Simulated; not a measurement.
# Relaxation around Tl on the Mg site in MgO

Tl on the Mg site in MgO, a crystal with space group Fm3̄m: charge state −1, in a supercell of 54 atoms. The atoms were relaxed with r²SCAN.

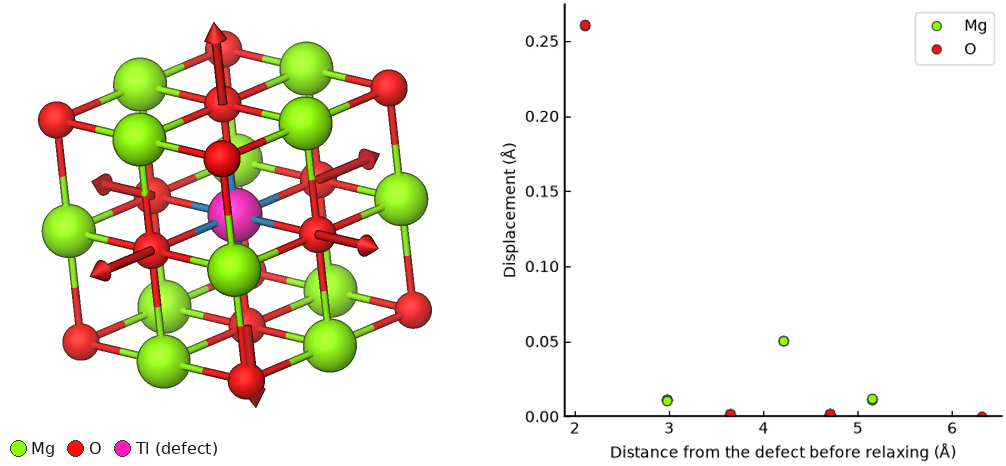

Left: the surroundings of the defect before relaxing, with arrows 6 times as long as the displacements. Right: how far each other atom moves.

The nearest neighbours of the Tl atom are six O. Their distance from it grows from 2.10 to 2.36 Å on average. The largest displacement of another atom is 0.26 Å; beyond 4.5 Å, half the shortest distance between a defect and its periodic image, no atom moves by more than 0.02 Å.

Cost of the run (relaxation of atoms, r2SCAN, Mg26TlO27, 54 atoms, charge -1, k-mesh 1×1×1, cutoff 500 eV): 76 s of wall time on 4 threads of Arm Neoverse V1, shared host.
